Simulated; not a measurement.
# (MgTe)2 ring (Mg2Te2): a spread of methods and bases

Aim: run (MgTe)2 ring (Mg2Te2) under a spread of inputs, and see what each costs and gives.

The runs use an electronic-structure code, Gaussian basis; the settings change from run to run.

2 further runs of the same task are left out: 2 set aside as unsound or not needed. Runs told in other sessions of the task aren't counted.

### 1 The relaxed structure

The geometry comes from an earlier relaxation with PBE-D4/def2-SVP; it is a stationary point. Te takes a core potential in def2 sets; no spin-orbit term is included.

4 atoms, charge 0, spin multiplicity 1.

Atoms are counted from 1 here; the program's logs count them from 0.

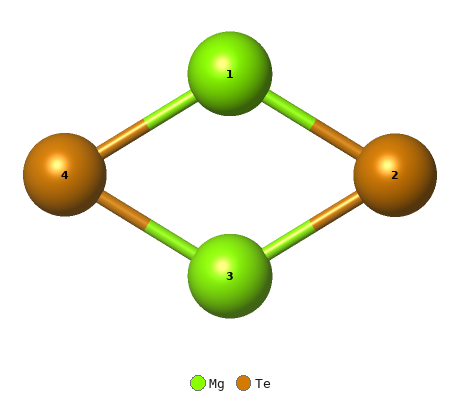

The structure; magnesium green, tellurium orange; atoms are numbered from 1 in the order of the file.

Geometry (Å):

```
Mg    0.8270    0.8279    0.7776
Te    0.2515    1.4178   -1.7771
Mg   -0.8270   -0.8279   -0.7776
Te   -0.2515   -1.4178    1.7771
```

### 2 r2SCANh/def2-SVP

This run has a grid of angular degree 47.

File in.yaml:

```yaml
crystal:
  periodic: [false, false, false]
  atoms:
    - {symbol: Mg, position_ang: [0.827004, 0.827950, 0.777598]}
    - {symbol: Te, position_ang: [0.251528, 1.417841, -1.777139]}
    - {symbol: Mg, position_ang: [-0.827012, -0.827943, -0.777592]}
    - {symbol: Te, position_ang: [-0.251520, -1.417849, 1.777134]}
basis:
  gaussian: {orbitals: def2-SVP, final_grid: {core_spheres: 20, valence_spheres: 16, degree: 47}}
hamiltonian: {xc: {name: r2SCANh}}
output: {forces: true}
```

Started as:

```bash
$ dft run in.yaml --threads 4 --pin off --events-out ev --progress --plain --max-ram 3916MiB
```

Output:

```text
Functional definition: r2SCANh
  name "r2SCANh"
  cite "Bursch, Neugebauer, Ehlert & Grimme, J. Chem. Phys. 156, 134105 (2022) doi:10.1063/5.0086040"
  cite "Furness, Kaplan, Ning, Perdew & Sun, J. Phys. Chem. Lett. 11, 8208 (2020) doi:10.1021/acs.jpclett.0c02405"
  cite "Furness, Kaplan, Ning, Perdew & Sun, J. Phys. Chem. Lett. 11, 9248 (2020) doi:10.1021/acs.jpclett.0c03077"
  parent r2scan
  parameter a = 0.1
  parameter k0 = 0.174
  parameter k1 = 0.065
  parameter a1 = 4.9479
  exchange = (1 - a)*r2scan_x(k0 = k0, k1 = k1, a1 = a1) + a*exact_x
  correlation = r2scan_c
954 factors; integrals over basis functions are off by at most 1.6e-4 eV
mean field evaluation 1: about -25476.6540 eV, gradient 2.2e1 eV
mean field evaluation 2: about -25474.3916 eV, gradient 3.4e1 eV
mean field evaluation 4: about -25479.0462 eV, gradient 1.4e0 eV
mean field evaluation 8: about -25479.1181 eV, gradient 3.4e-3 eV
mean field -25479.11811958 eV, -936.3403205281 hartree, gradient 4.6e-5 eV, S^2 0.000000; 0 other end points of the search recorded, 0 dependent functions left out
the calculation of the forces begins
reference -25479.11812971 eV, -936.3403209004 hartree; 36, 36 occupied and 52, 52 virtual orbitals, 954 factors
Total energy: -25479.11812971 eV, -936.3403209004 hartree
Atom 0 at     0.827004     0.827950     0.777598 Å, force    -0.066058    -0.066174    -0.062077 eV/Å
Atom 1 at     0.251528     1.417841    -1.777139 Å, force    -0.030098    -0.169522     0.212450 eV/Å
Atom 2 at    -0.827012    -0.827943    -0.777592 Å, force     0.066076     0.066163     0.062070 eV/Å
Atom 3 at    -0.251520    -1.417849     1.777134 Å, force     0.030081     0.169534    -0.212443 eV/Å
Dipole moment:    -0.000008     0.000005     0.000003 e Å
```

Wall time 3.6 s (4 threads of Arm Neoverse V2, shared host).

Largest force 0.273 eV/Å, dipole 0.00 D.

### 3 SPW92/def2-TZVP

This run has the search for lower states set to off.

Edit in.yaml of step 2 so:

```diff
@@ -8,4 +8,5 @@
 basis:
-  gaussian: {orbitals: def2-SVP, final_grid: {core_spheres: 20, valence_spheres: 16, degree: 47}}
-hamiltonian: {xc: {name: r2SCANh}}
+  gaussian: {orbitals: def2-TZVP}
+hamiltonian: {xc: {name: SPW92}}
+scf: {lower_state_search: off}
 output: {forces: true}
```

Same command.

Output:

```text
Functional definition: SPW92
  name "SPW92"
  cite "Dirac, Proc. Camb. Phil. Soc. 26, 376 (1930) doi:10.1017/S0305004100016108"
  cite "Slater, Phys. Rev. 81, 385 (1951) doi:10.1103/PhysRev.81.385"
  cite "Perdew & Wang, Phys. Rev. B 45, 13244 (1992) doi:10.1103/PhysRevB.45.13244"
  exchange = slater_x
  correlation = pw_c
these checks for a lower state are left out or cut short: stability, starts, cluster_reference, orbital_swaps, neighbouring_geometries, increment
1348 factors; their error is unknown
mean field evaluation 1: about -25404.2455 eV, gradient 2.9e1 eV
mean field evaluation 2: about -25380.4126 eV, gradient 7.2e1 eV
mean field evaluation 4: about -25407.7985 eV, gradient 6.7e0 eV
mean field evaluation 8: about -25407.6424 eV, gradient 7.1e-1 eV
mean field evaluation 16: about -25407.6425 eV, gradient 2.7e-3 eV
mean field -25407.64253916 eV, -933.7136413955 hartree, gradient 2.5e-6 eV, S^2 0.000000; 0 other end points of the search recorded, 0 dependent functions left out
the calculation of the forces begins
reference -25407.64257425 eV, -933.7136426851 hartree; 36, 36 occupied and 128, 128 virtual orbitals, 1348 factors
Total energy: -25407.64257425 eV, -933.7136426851 hartree
Atom 0 at     0.827004     0.827950     0.777598 Å, force    -0.238115    -0.238422    -0.223861 eV/Å
Atom 1 at     0.251528     1.417841    -1.777139 Å, force    -0.060735    -0.342237     0.428937 eV/Å
Atom 2 at    -0.827012    -0.827943    -0.777592 Å, force     0.238133     0.238411     0.223854 eV/Å
Atom 3 at    -0.251520    -1.417849     1.777134 Å, force     0.060718     0.342248    -0.428931 eV/Å
Dipole moment:    -0.000007     0.000005     0.000003 e Å
Checks for a lower state left out: stability, starts, cluster_reference, orbital_swaps, neighbouring_geometries, increment
```

It took 1.1 s on 4 threads of Arm Neoverse V2, shared host.

Largest force 0.552 eV/Å, dipole 0.00 D.

### 4 wPBEh/def2-SVPD

Set apart from the defaults: coordinates scaled by 0.92, high accuracy, the search for lower states set to off.

File in.yaml:

```yaml
crystal:
  periodic: [false, false, false]
  atoms:
    - {symbol: Mg, position_ang: [0.760843, 0.761714, 0.715390]}
    - {symbol: Te, position_ang: [0.231406, 1.304413, -1.634968]}
    - {symbol: Mg, position_ang: [-0.760851, -0.761707, -0.715385]}
    - {symbol: Te, position_ang: [-0.231398, -1.304421, 1.634963]}
basis:
  gaussian: {orbitals: def2-SVPD}
hamiltonian: {xc: {name: wPBEh}}
accuracy: high
scf: {lower_state_search: off}
output: {forces: true}
```

Same command.

Output:

```text
Functional definition: wPBEh
  name "wPBEh"
  cite "Heyd, Scuseria & Ernzerhof, J. Chem. Phys. 118, 8207 (2003) doi:10.1063/1.1564060"
  cite "Krukau, Vydrov, Izmaylov & Scuseria, J. Chem. Phys. 125, 224106 (2006) doi:10.1063/1.2404663"
  cite "Heyd & Scuseria, J. Chem. Phys. 120, 7274 (2004) doi:10.1063/1.1668634"
  cite "Ernzerhof & Perdew, J. Chem. Phys. 109, 3313 (1998) doi:10.1063/1.476928"
  cite "Perdew, Burke & Ernzerhof, Phys. Rev. Lett. 77, 3865 (1996) doi:10.1103/PhysRevLett.77.3865"
  parent pbe
  parameter a = 0.25
  parameter omega = 0.11/bohr
  exchange = wpbe_x - a*pbe_x_sr(omega) + a*exact_x_sr(omega)
  correlation = pbe_c
these checks for a lower state are left out or cut short: stability, starts, cluster_reference, orbital_swaps, neighbouring_geometries, increment
2361 factors; integrals over basis functions are off by at most 3.8e-9 eV
203 factors; integrals over basis functions are off by at most 1.1e-9 eV
mean field evaluation 1: about -25468.2391 eV, gradient 2.2e1 eV
mean field evaluation 2: about -25467.5413 eV, gradient 2.8e1 eV
mean field evaluation 4: about -25470.2953 eV, gradient 1.4e0 eV
mean field evaluation 8: about -25470.4981 eV, gradient 6.0e-3 eV
mean field evaluation 16: about -25470.4981 eV, gradient 4.8e-6 eV
mean field -25470.49809589 eV, -936.0235405002 hartree, gradient 3.2e-8 eV, S^2 0.000000; 0 other end points of the search recorded, 0 dependent functions left out
the calculation of the forces begins
reference -25470.49810024 eV, -936.0235406601 hartree; 36, 36 occupied and 76, 76 virtual orbitals, 2361 factors
Total energy: -25470.49810024 eV, -936.0235406601 hartree
Atom 0 at     0.760843     0.761714     0.715390 Å, force     1.346663     1.348138     1.266307 eV/Å
Atom 1 at     0.231406     1.304413    -1.634968 Å, force     0.326409     1.840144    -2.306545 eV/Å
Atom 2 at    -0.760851    -0.761707    -0.715385 Å, force    -1.346669    -1.348133    -1.266305 eV/Å
Atom 3 at    -0.231398    -1.304421     1.634963 Å, force    -0.326402    -1.840148     2.306542 eV/Å
Dipole moment:    -0.000008     0.000005     0.000003 e Å
Checks for a lower state left out: stability, starts, cluster_reference, orbital_swaps, neighbouring_geometries, increment
```

It took 4.9 s on 4 threads of Arm Neoverse V2, shared host.

Largest force 2.969 eV/Å, dipole 0.00 D.

### 5 All runs side by side

| level | charge | multiplicity | geometry | functions | energy (eV) | time |
| --- | --- | --- | --- | --- | --- | --- |
| r2SCANh/def2-SVP | 0 | 1 | relaxed | 88 | -25479.118 | 3.6 s |
| SPW92/def2-TZVP | 0 | 1 | relaxed | 164 | -25407.643 | 1.1 s |
| wPBEh/def2-SVPD | 0 | 1 | scaled | 112 | -25470.498 | 4.9 s |

### 6 Summary of results

| quantity | value |
| --- | --- |
| runs | 3 |
| quickest | SPW92/def2-TZVP, 1.1 s |
| slowest | wPBEh/def2-SVPD, 4.9 s |
| spread of total energies, same state and geometry | 71.5 eV |
| dipole, same state and geometry | 0.00 to 0.00 D |

Run time spans a factor of 5, from SPW92/def2-TZVP to wPBEh/def2-SVPD. The jobs differ in tasks and options as well as level. The totals spread over 71 eV; they can't be compared across methods or bases. At the PBE-D4/def2-SVP geometry and in the same state, the sound runs without point charges leave forces up to 0.55 eV/Å (SPW92/def2-TZVP), against 3.0 eV/Å where the atoms were moved.
